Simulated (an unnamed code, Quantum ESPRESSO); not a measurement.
# SnSeS (model structure) sheet: optical absorption

Aim: how much light one layer of SnSeS (model structure) absorbs, and at which energies. The cell was made here by substitution or stacking, whether or not such a phase is known. The cell is first relaxed with the unnamed code.

Program: Quantum ESPRESSO 7.5. Level of theory: DFT, PBE, plane waves with norm-conserving potentials (PseudoDojo), scalar-relativistic, independent-particle optical response without local fields and without the non-local commutator. Results are calculated unless marked as measured.

## Step 1: Set-up

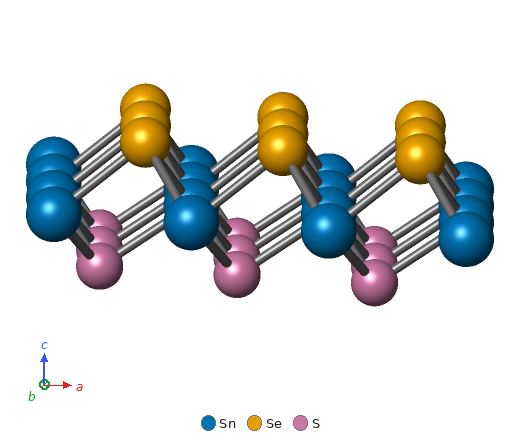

The starting structure, seen nearly edge on (tin blue, selenium orange, sulfur pink). 3×3×1 cells are drawn. Some periodic images of atoms are drawn too.

The cell holds 3 atoms: 1 Sn, 1 Se and 1 S. Its edges and angles: a = 3.317 Å, b = 3.317 Å, c = 29.354 Å, α = 90.0°, β = 90.0°, γ = 120.0°. All Ti replaced by Sn in a single layer of TiSeS. Vacuum lies along c. The height across the vacuum is the one that the program set for its solve, not the one typed.

As a file:

```cif
data_structure
_symmetry_space_group_name_H-M 'P 1'
_symmetry_Int_Tables_number 1
_cell_length_a 3.3170
_cell_length_b 3.3170
_cell_length_c 29.3539
_cell_angle_alpha 90.000
_cell_angle_beta 90.000
_cell_angle_gamma 120.000
_cell_volume 279.70
loop_
_atom_site_label
_atom_site_type_symbol
_atom_site_fract_x
_atom_site_fract_y
_atom_site_fract_z
_atom_site_occupancy
Sn1 Sn 0.00000 0.00000 0.31807 1
Se2 Se 0.66667 0.33333 0.36958 1
S3 S 0.33333 0.66667 0.27498 1
```

## Step 2: Relaxation

Spectra hang on bond lengths, so the cell is first brought to its minimum.

This step: DFT, PBE, plane-wave PAW, default files, scalar-relativistic, relaxation (unnamed code).

input.yaml reads:

```yaml
crystal:
  lattice:
    - [3.3170257316, 2.9e-09, 0.0]
    - [-1.6585128683, 2.8726285471, 0.0]
    - [0.0, 0.0, 18.92030911]
  atoms:
    - { symbol: Sn, position: [0.0, 0.0, 0.49346447] }
    - { symbol: Se, position: [0.6666666667, 0.3333333333, 0.57338539] }
    - { symbol: S, position: [0.3333333333, 0.6666666667, 0.42661461] }
  periodic: [true, true, false]
kpoints:
  mp_grid: { grid: [8, 8, 1] }
scf:
  occupations: { method: fermi_dirac, width: 0.05 }
hamiltonian:
  xc: pbe
output:
  forces: true
  stress: true
relax:
  f_tol: 0.02
  max_steps: 50
  cell: {}
```

Command:

```sh
dft run input.yaml --threads 4 --pin off --max-ram 8192MiB --backend cpu --events-out ev --progress --plain --runs-dir out
```

Numbers of over 12 decimals in the logs are rounded to 6 here.

The program printed:

```text
Warning: crystal.periodic: the lattice vector that does not repeat stood 0.000° off the slab's normal, 18.920 Å along it as the deck builds it. The run solves the slab on a vector along the normal, 29.354 Å long, with every atom where it was (on the deck's vector they left 16.14 Å outside them, and the widest stretch free of ions among them is 1.51 Å). A fractional position that the run reports is one of the run's ce [...]
crystal.periodic: the lattice vector that does not repeat stood 0.000° off the slab's normal, 18.920 Å along it as the deck builds it. The run solves the slab on a vector along the normal, 29.354 Å long, with every atom where it was (on the deck's vector they left 16.14 Å outside them, and the widest stretch free of ions among them is 1.51 Å). A fractional position that the run reports is one of the run's cell, which [...]
Engine: dft, aarch64-unknown-linux-gnu
Pseudopotentials: kind: paw
Pseudopotential: Sn, paw, valence charge 14, recommended cutoff 420 eV (normal), Sn.paw
Pseudopotential: Se, paw, valence charge 16, recommended cutoff 420 eV (normal), Se.paw
Pseudopotential: S, paw, valence charge 6, recommended cutoff 420 eV (normal), S.paw
Functional definition: PBE
  parameter kappa = 0.804
  parameter beta = 0.066725
  exchange = pbe_x(kappa = kappa, mu = beta*pi^2/3)
  correlation = pbe_c(beta = beta)
Crystal: 3 atoms, lattice volume = 279.701 Å³
Basis set: ecut = 420 eV, 5535 PW (Γ), exchange–correlation on 48×48×400 points (8 copies of the dense FFT grid, shifted against one another)
Bands: 22, of which v1, the nominal top of the filled ones, is band 18 counted from 1 (17 counted from 0)
Symmetry: 6 space group operations
Space group: P3m1 (ITA 156), of the structure as read, at distance tolerance 6.5e-5 Å
k-points: 10 of 64 (time reversal used)
Non-local potential: Sn, projectors of the file, l = 0: 2, l = 1: 2, l = 2: 2, l = 3: 2
Non-local potential: Se, projectors of the file, l = 0: 2, l = 1: 2, l = 2: 3, l = 3: 1
Non-local potential: S, projectors of the file, l = 0: 2, l = 1: 2, l = 2: 2
PAW form: soft (Blöchl's): semilocal exchange-correlation on the pseudo side does not see the compensation charge
PAW one-centre angular grid: Sn, 590 points (default); XC on 64 Gauss nodes
PAW one-centre angular grid: Se, 590 points (default); XC on 64 Gauss nodes
PAW one-centre angular grid: S, 110 points (default); XC on 64 Gauss nodes
Initial density: superposition of atomic densities (neutral atoms: chi_scale 0, normalization atom), corrected by the library's trained network
Initial wavefunctions: pseudopotential atomic-orbital guess
Functional: x = pbe(κ = 0.804, μ = 0.219515), c = pbe(β = 0.066725)
SCF iter   1: F=—  HF=-12393.472242 eV  |F-HF|=—  |Δ(HF+E_count)|=         —  Δρ=1.73e-3  dr2=7.97e-2  ethr=1.77e-3  ⟨swp⟩=16.8  Hψ=2039  notcnv=0
preconditioner: auto → Resta (q_TF=auto, 1.939 Å⁻¹)  ε∞=1.4  [insulator: Δε(μ)=1.020 eV  Ē_g=17.205 eV  σ=0.050 eV  W_gap=1.00  n_scr=18 (ndim 8)  ℏωp=11.3 eV  f_vac=0.776  D(μ)=0.00/eV (n_scr^D=0)  ε∞_Penn≈1.4  vacuum switching on, ρ_ref=2.1e-2 e/Å³]
SCF iter   2: F=—  HF=-12393.496861 eV  |F-HF|=—  |Δ(HF+E_count)|=   2.46e-2  Δρ=2.88e-3  dr2=2.85e-1  ethr=2.21e-4  ⟨swp⟩=6.4  Hψ=666  notcnv=0  recentre
SCF iter   3: F=—  HF=-12393.462255 eV  |F-HF|=—  |Δ(HF+E_count)|=   3.46e-2  Δρ=6.99e-4  dr2=1.48e-3  ethr=2.21e-4  ⟨swp⟩=5.4  Hψ=503  notcnv=0
SCF iter   4: F=—  HF=-12393.464557 eV  |F-HF|=—  |Δ(HF+E_count)|=   2.30e-3  Δρ=6.43e-4  dr2=2.01e-3  ethr=4.11e-6  ⟨swp⟩=4.2  Hψ=656  notcnv=0
SCF iter   5: F=—  HF=-12393.464001 eV  |F-HF|=—  |Δ(HF+E_count)|=   5.56e-4  Δρ=2.85e-4  dr2=3.61e-4  ethr=4.11e-6  ⟨swp⟩=2.4  Hψ=413  notcnv=0
SCF iter   6: F=—  HF=-12393.463906 eV  |F-HF|=—  |Δ(HF+E_count)|=   9.49e-5  Δρ=1.06e-4  dr2=9.51e-5  ethr=1.00e-6  ⟨swp⟩=3.3  Hψ=501  notcnv=0
SCF iter   7: F=—  HF=-12393.463829 eV  |F-HF|=—  |Δ(HF+E_count)|=   7.72e-5  Δρ=4.59e-5  dr2=8.21e-6  ethr=2.64e-7  ⟨swp⟩=3.0  Hψ=360  notcnv=0
SCF iter   8: F=—  HF=-12393.463827 eV  |F-HF|=—  |Δ(HF+E_count)|=   1.69e-6  Δρ=9.84e-6  dr2=4.70e-7  ethr=2.28e-8  ⟨swp⟩=3.5  Hψ=530  notcnv=0
SCF iter   9: F=-12393.463827 eV  HF=-12393.463827 eV  |F-HF|=4.90e-9  |Δ(HF+E_count)|=   1.36e-7  Δρ=1.29e-6  dr2=3.15e-9  ethr=2.78e-10  ⟨swp⟩=8.2  Hψ=1131  notcnv=0
SCF 1 converged in 9 iterations: F = -12393.463827 eV  dr2 = 3.15e-9
  greatest PAW one-centre occupation: 1.000 electrons in one spin orbital (limit 2), on the Se atom at site 1 (counted from 0), in its partial waves of l = 2
relax step   1: F+E_penalty+E_count = -12393.46382732 eV  Δ(F+E_penalty+E_count) = +0.000e0 eV  max|allowed force component| = 6.389e0 eV/Å  Δτ_max = 0.0000 Å  P = +32.986 N/m  Ω = 279.701 Å³  fix = [c, alpha, beta]  reactions: c +0.000 N/m  (9 SCF iters, dr2 threshold 1.00e-7 eV, accepted)
Crystal: 3 atoms, lattice volume = 290.807 Å³
Basis set: ecut = 420 eV, 5739 PW (Γ), exchange–correlation on 48×48×400 points (8 copies of the dense FFT grid, shifted against one another)
Initial density: handed on by an earlier stage of this run
Initial wavefunctions: those handed on with the density
iter 1 solved again at ethr=4.00e-4 eV; its pass at ethr=3.10e-3 eV (dr2=1.44e-1 eV) is discarded
SCF iter   1: F=—  HF=-12395.350911 eV  |F-HF|=—  |Δ(HF+E_count)|=         —  Δρ=5.67e-3  dr2=1.44e-1  ethr=4.00e-4  ⟨swp⟩=2.0  Hψ=1908  notcnv=0
preconditioner: auto → LDOS  [insulator: Δε(μ)=0.213 eV  Ē_g=16.327 eV  σ=0.050 eV  W_gap=0.78  n_scr=16 (ndim 8)  ℏωp=11.1 eV  f_vac=0.763  D(μ)=0.30/eV (n_scr^D=4)  ε∞_Penn≈1.5  β→1.0]
SCF iter   2: F=—  HF=-12395.376822 eV  |F-HF|=—  |Δ(HF+E_count)|=   2.59e-2  Δρ=4.40e-3  dr2=2.70e-1  ethr=4.00e-4  ⟨swp⟩=5.5  Hψ=686  notcnv=0
SCF iter   3: F=—  HF=-12395.314815 eV  |F-HF|=—  |Δ(HF+E_count)|=   6.20e-2  Δρ=1.07e-3  dr2=1.25e-2  ethr=4.00e-4  ⟨swp⟩=4.1  Hψ=469  notcnv=0
SCF iter   4: F=—  HF=-12395.312947 eV  |F-HF|=—  |Δ(HF+E_count)|=   1.87e-3  Δρ=2.82e-4  dr2=3.62e-4  ethr=3.48e-5  ⟨swp⟩=3.0  Hψ=470  notcnv=0
SCF iter   5: F=—  HF=-12395.312967 eV  |F-HF|=—  |Δ(HF+E_count)|=   1.99e-5  Δρ=8.81e-5  dr2=1.52e-4  ethr=1.00e-6  ⟨swp⟩=3.7  Hψ=456  notcnv=0
SCF iter   6: F=—  HF=-12395.312852 eV  |F-HF|=—  |Δ(HF+E_count)|=   1.15e-4  Δρ=3.66e-5  dr2=8.47e-6  ethr=4.21e-7  ⟨swp⟩=2.4  Hψ=275  notcnv=0
SCF iter   7: F=—  HF=-12395.312853 eV  |F-HF|=—  |Δ(HF+E_count)|=   6.87e-7  Δρ=1.22e-5  dr2=4.34e-7  ethr=2.35e-8  ⟨swp⟩=3.2  Hψ=423  notcnv=0
SCF iter   8: F=-12395.312853 eV  HF=-12395.312853 eV  |F-HF|=1.13e-8  |Δ(HF+E_count)|=   1.45e-7  Δρ=2.31e-6  dr2=8.83e-9  ethr=8.33e-10  ⟨swp⟩=7.6  Hψ=1045  notcnv=0
[...]
preconditioner: auto → none  [insulator: Δε(μ)=0.560 eV  Ē_g=16.042 eV  σ=0.050 eV  W_gap=0.99  n_scr=16 (ndim 8)  ℏωp=10.6 eV  f_vac=0.768  D(μ)=0.01/eV (n_scr^D=0)  ε∞_Penn≈1.4]
SCF iter   2: F=—  HF=-12396.069207 eV  |F-HF|=—  |Δ(HF+E_count)|=   5.21e-5  Δρ=1.95e-3  dr2=1.17e-1  ethr=1.25e-4  ⟨swp⟩=4.9  Hψ=515  notcnv=0  recentre
SCF iter   3: F=—  HF=-12396.063918 eV  |F-HF|=—  |Δ(HF+E_count)|=   5.29e-3  Δρ=1.65e-3  dr2=6.20e-2  ethr=1.25e-4  ⟨swp⟩=4.7  Hψ=515  notcnv=0
SCF iter   4: F=—  HF=-12396.056139 eV  |F-HF|=—  |Δ(HF+E_count)|=   7.78e-3  Δρ=4.68e-4  dr2=6.62e-4  ethr=1.25e-4  ⟨swp⟩=3.1  Hψ=349  notcnv=0
SCF iter   5: F=—  HF=-12396.056210 eV  |F-HF|=—  |Δ(HF+E_count)|=   7.16e-5  Δρ=2.48e-4  dr2=1.42e-4  ethr=1.84e-6  ⟨swp⟩=3.6  Hψ=508  notcnv=0
SCF iter   6: F=—  HF=-12396.056164 eV  |F-HF|=—  |Δ(HF+E_count)|=   4.58e-5  Δρ=7.01e-5  dr2=2.07e-5  ethr=3.94e-7  ⟨swp⟩=3.3  Hψ=419  notcnv=0
SCF iter   7: F=—  HF=-12396.056166 eV  |F-HF|=—  |Δ(HF+E_count)|=   1.68e-6  Δρ=1.81e-5  dr2=7.69e-7  ethr=5.75e-8  ⟨swp⟩=3.2  Hψ=408  notcnv=0
SCF iter   8: F=-12396.056167 eV  HF=-12396.056167 eV  |F-HF|=2.17e-8  |Δ(HF+E_count)|=   6.07e-7  Δρ=3.69e-6  dr2=3.34e-8  ethr=8.33e-10  ⟨swp⟩=7.4  Hψ=1099  notcnv=0
SCF 3 converged in 8 iterations: F = -12396.056167 eV  dr2 = 3.34e-8
relax step   3: F+E_penalty+E_count = -12396.05616678 eV  Δ(F+E_penalty+E_count) = -7.433e-1 eV  max|allowed force component| = 8.149e-1 eV/Å  Δτ_max = 0.0231 Å  P = +8.186 N/m  Ω = 319.728 Å³  energy of the carried Pulay correction = -5.496e-3 eV  fix = [c, alpha, beta]  reactions: c +0.000 N/m  (8 SCF iters, dr2 threshold 3.00e-7 eV, accepted)
[...]
relax step   4: F+E_penalty+E_count = -12396.34958655 eV  Δ(F+E_penalty+E_count) = -2.934e-1 eV  max|allowed force component| = 2.144e-1 eV/Å  Δτ_max = 0.0187 Å  P = +2.164 N/m  Ω = 349.004 Å³  energy of the carried Pulay correction = -9.077e-3 eV  fix = [c, alpha, beta]  reactions: c +0.000 N/m  (8 SCF iters, dr2 threshold 3.00e-7 eV, accepted)
[...]
relax step   5: F+E_penalty+E_count = -12396.37769602 eV  Δ(F+E_penalty+E_count) = -2.811e-2 eV  max|allowed force component| = 4.234e-2 eV/Å  Δτ_max = 0.0056 Å  P = +0.400 N/m  Ω = 360.405 Å³  energy of the carried Pulay correction = -1.038e-2 eV  fix = [c, alpha, beta]  reactions: c +0.000 N/m  (7 SCF iters, dr2 threshold 3.00e-7 eV, accepted)
[...]
relax step   6: F+E_penalty+E_count = -12396.37853995 eV  Δ(F+E_penalty+E_count) = -8.439e-4 eV  max|allowed force component| = 4.923e-3 eV/Å  Δτ_max = 0.0006 Å  P = +0.000 N/m  Ω = 363.153 Å³  energy of the carried Pulay correction = -1.069e-2 eV  fix = [c, alpha, beta]  reactions: c +0.000 N/m  (6 SCF iters, dr2 threshold 2.45e-7 eV, accepted)
[...]
relax step   7: F+E_penalty+E_count = -12396.38982768 eV  Δ(F+E_penalty+E_count) = -1.129e-2 eV  max|allowed force component| = 1.127e-2 eV/Å  Δτ_max = 0.0000 Å  P = +0.116 N/m  Ω = 363.153 Å³  fix = [c, alpha, beta]  reactions: c +0.000 N/m  stress off target by 1.16e-1 N/m on what of the cell is left free  SCF on the basis re-selected at this cell (its energy is not comparable with the rows above)  (9 SCF iters)
[...]
relax step   8: F+E_penalty+E_count = -12396.38994828 eV  Δ(F+E_penalty+E_count) = -1.206e-4 eV  max|allowed force component| = 5.023e-3 eV/Å  Δτ_max = 0.0027 Å  P = +0.019 N/m  Ω = 364.169 Å³  energy of the carried Pulay correction = -4.708e-5 eV  fix = [c, alpha, beta]  reactions: c +0.000 N/m  (6 SCF iters, dr2 threshold 2.05e-8 eV, accepted)
iter 1 solved again at ethr=3.27e-7 eV; its pass at ethr=3.10e-3 eV (dr2=1.18e-4 eV) is discarded
SCF iter   1: F=—  HF=-12396.388551 eV  |F-HF|=—  |Δ(HF+E_count)|=         —  Δρ=5.13e-5  dr2=2.07e-7  ethr=3.27e-7  ⟨swp⟩=5.6  Hψ=2515  notcnv=0
preconditioner: auto → none  [insulator: Δε(μ)=0.968 eV  Ē_g=9.398 eV  σ=0.050 eV  W_gap=1.00  n_scr=16 (ndim 8)  ℏωp=7.8 eV  f_vac=0.769  D(μ)=0.00/eV (n_scr^D=0)  ε∞_Penn≈1.7]
SCF iter   2: F=—  HF=-12396.389436 eV  |F-HF|=—  |Δ(HF+E_count)|=   8.84e-4  Δρ=2.57e-5  dr2=5.13e-8  ethr=5.74e-10  ⟨swp⟩=4.5  Hψ=629  notcnv=0
SCF iter   3: F=—  HF=-12396.389981 eV  |F-HF|=—  |Δ(HF+E_count)|=   5.45e-4  Δρ=1.57e-6  dr2=1.72e-8  ethr=1.43e-10  ⟨swp⟩=3.9  Hψ=392  notcnv=0
SCF iter   4: F=—  HF=-12396.389987 eV  |F-HF|=—  |Δ(HF+E_count)|=   6.41e-6  Δρ=1.48e-6  dr2=6.59e-8  ethr=4.79e-11  ⟨swp⟩=3.4  Hψ=368  notcnv=0  recentre
SCF iter   5: F=—  HF=-12396.389987 eV  |F-HF|=—  |Δ(HF+E_count)|=   1.87e-7  Δρ=7.69e-7  dr2=4.99e-9  ethr=4.79e-11  ⟨swp⟩=2.3  Hψ=276  notcnv=0
SCF iter   6: F=—  HF=-12396.389990 eV  |F-HF|=—  |Δ(HF+E_count)|=   3.12e-6  Δρ=1.84e-7  dr2=4.08e-10  ethr=1.39e-11  ⟨swp⟩=2.8  Hψ=303  notcnv=0
SCF iter   7: F=—  HF=-12396.389990 eV  |F-HF|=—  |Δ(HF+E_count)|=   3.42e-7  Δρ=7.46e-8  dr2=3.30e-11  ethr=1.13e-12  ⟨swp⟩=3.0  Hψ=391  notcnv=0
SCF iter   8: F=-12396.389990 eV  HF=-12396.389990 eV  |F-HF|=6.86e-9  |Δ(HF+E_count)|=   3.73e-8  Δρ=2.11e-8  dr2=1.94e-12  ethr=1.00e-12  ⟨swp⟩=9.0  Hψ=1242  notcnv=0
SCF 9 converged in 8 iterations: F = -12396.389990 eV  dr2 = 1.94e-12
relax step   9: F+E_penalty+E_count = -12396.38999026 eV  Δ(F+E_penalty+E_count) = -4.197e-5 eV  max|allowed force component| = 5.017e-3 eV/Å  Δτ_max = 0.0000 Å  P = +0.019 N/m  Ω = 364.169 Å³  fix = [c, alpha, beta]  reactions: c +0.000 N/m  stress off target by 1.85e-2 N/m on what of the cell is left free  SCF on the basis re-selected at this cell (its energy is not comparable with the rows above)  (8 SCF iters)
basis re-selected at this cell: Δ(F+E_penalty+E_count) = -4.197e-5 eV, ΔP = -0.000 N/m vs the last step (what re-selecting the basis moved, of the pressure what is left beyond the Pulay correction that the steps carried, after the strain that the cell walked since its last selection, with what the two solves' SCF thresholds leave and, on support functions, any second-order correction that the steps lacked; it is no m [...]
SCF converged after 8 iterations
Free energy (F): -12396.389990 eV
Harris-Foulkes:  -12396.389990 eV  (|F-HF|=6.86e-9)
Internal energy: -12396.389981 eV  (E = F + TS)
E sigma→0 (E₀):  -12396.389986 eV
Entropy (-TS):   -0.000009 eV (-0.003 meV/atom)
Fermi energy:    -5.745869 eV
--- Per-component energies (eV) ---
  E_band       = -979.954659
  E_kinetic    = 410.980811
  E_local      = -59437.099796  (includes V_loc(G=0)·N_el)
  E_nonlocal   = -597.911570
  E_hartree    = 29536.310687
  E_xc         = -581.412946
  E_vxc        = -278.843120  (∫ρ·V_xc dr)
  E_paw        = -6653.327698  (= ΣΔE_a)
  E_vpaw       = -149.701787  (= ΣTr[D̂ρ^β])
  E_aug_tail   = -0.000608  (compensation charges beyond the density's cutoff)
  E_ewald      = 24926.071139
  E_smearing   = -0.000009  (= −TS)
  E_closure    = 0.000000  (closes the sum)
  Σ components = -12396.389990   (vs F -12396.389990, Δ=0.00e0)
--- Forces (eV/Å), atoms counted from 1 ---
  atom   1  Sn    -0.00000000    -0.00000000    -0.00501696
  atom   2  Se    -0.00000000    -0.00000000     0.00277480
  atom   3  S      0.00000000     0.00000000     0.00224242
  max |Σ_I F_I| component: 2.61e-7 eV/Å
--- 2D stress c σ (N/m, compression-positive) ---
        0.018501      -0.000000       0.000000
       -0.000000       0.018501       0.000000
        0.000000       0.000000       0.000000
  P = ½ c Tr σ = 0.0185 N/m
--- Relaxed structure (7 steps of the walk, 7 accepted, 2 SCFs on fresh bases) ---
  F+E_penalty+E_count = -12396.38999026 eV   max|allowed force component| = 5.017e-3 eV/Å   (the final SCF, on the basis selected at the relaxed cell)
  cell:  # Å, volume = 364.1695 Å³
    - [3.784893, 3.3014869649722385e-9, 0]
    - [-1.892446, 3.277813, 0]
    - [0, 0, 29.353897]
  atoms:
    - { symbol: Sn, position: [-1.943941705028878e-19, 5.310947527012826e-19, 0.319095] }
    - { symbol: Se, position: [0.666667, 0.333333, 0.374107] }
    - { symbol: S, position: [0.333333, 0.666667, 0.269423] }
```

Elapsed: 16 s, on 4 threads of Arm Neoverse V1, shared host; peak memory 0.61 GiB; 61 s of CPU time.

With the open boundary the program solves in a cell lengthened to 29.4 Å along the normal; volumes below are of that cell.

Relaxation path:

```
step  energy less that of the first step (eV)  largest force component (eV/Å)  volume (Å³)
   1                                   0.0000                          6.3894       279.70
   2                                  -1.8490                          1.8447       290.81
   3                                  -2.5923                          0.8149       319.73
   4                                  -2.8858                          0.2144       349.00
   5                                  -2.9139                          0.0423       360.40
   6                                  -2.9147                          0.0049       363.15
  7*                                  -2.9260                          0.0113       363.15
   8                                  -2.9261                          0.0050       364.17
  9*                                  -2.9262                          0.0050       364.17
```

Relaxation steps marked * repeat the geometry before them on a plane-wave basis chosen anew for their cell, so energy and pressure can jump there.

Forces are held to the 6 operations that the run works with; a distortion that breaks them can't arise in this run.

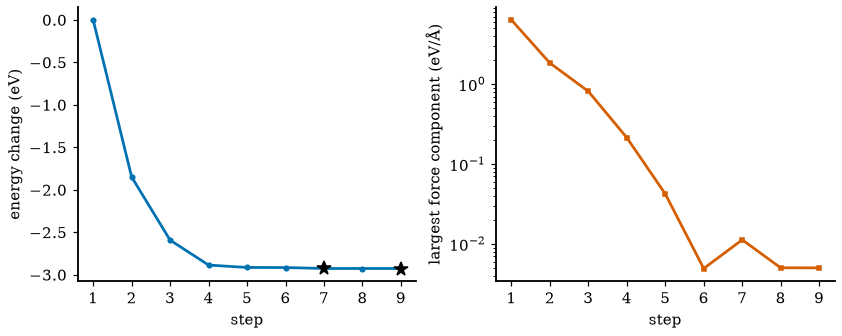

Energy and largest force along the relaxation. Stars mark steps on a basis chosen anew.

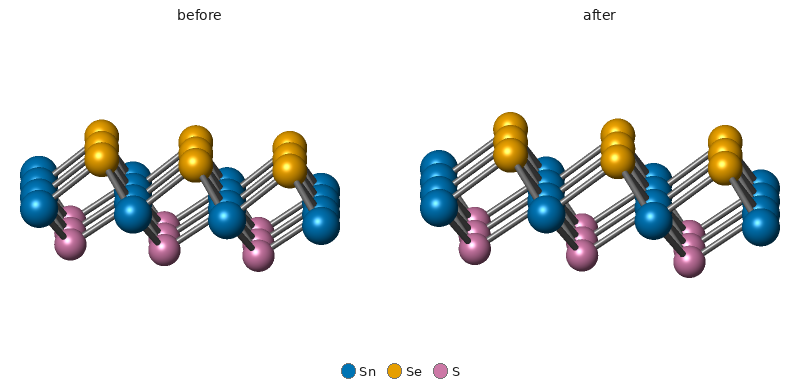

The structure before and after the relaxation, drawn at the same scale.

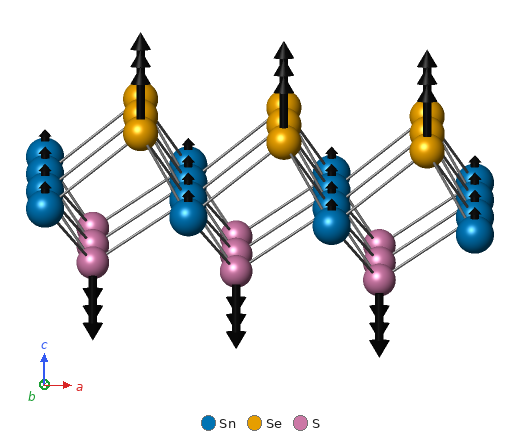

Displacements in the relaxation, exaggerated, measured against the changing cell; the longest in the cell stands for 0.16 Å. 3×3×1 cells are drawn. Some periodic images of atoms are drawn too.

```
cell as run  before  after   change
      a (Å)   3.317  3.785  +14.1 %
      b (Å)   3.317  3.785  +14.1 %
```

The atoms that moved most (Å, along periodic axes as changes of fractional coordinates times the final cell, across vacuum about the mean position):

```
atom     dx     dy      dz  length
  S3  0.000  0.000  -0.163   0.163
 Se2  0.000  0.000   0.133   0.133
 Sn1  0.000  0.000   0.030   0.030
```

Final coordinates:

```cif
data_structure
_symmetry_space_group_name_H-M 'P 1'
_symmetry_Int_Tables_number 1
_cell_length_a 3.7849
_cell_length_b 3.7849
_cell_length_c 29.3539
_cell_angle_alpha 90.000
_cell_angle_beta 90.000
_cell_angle_gamma 120.000
_cell_volume 364.17
loop_
_atom_site_label
_atom_site_type_symbol
_atom_site_fract_x
_atom_site_fract_y
_atom_site_fract_z
_atom_site_occupancy
Sn1 Sn 0.00000 0.00000 0.31909 1
Se2 Se 0.66667 0.33333 0.37411 1
S3 S 0.33333 0.66667 0.26942 1
```

The relaxation ends with a largest force component of 0.0050 eV/Å.

(Continued in part 2 of 4.)

[Machine, clock, banner and «Message from routine» lines are left out of the logs.]

[Logs are printed without paths, hosts, clocks, repeated set-up lines and the standing remarks that a program may print on its own settings, such as how far it seeks lower states.]

[Hosts, paths, dates, database ids (printed as entryN), source tags and the programs' standing remarks are cut or masked in the printed files.]
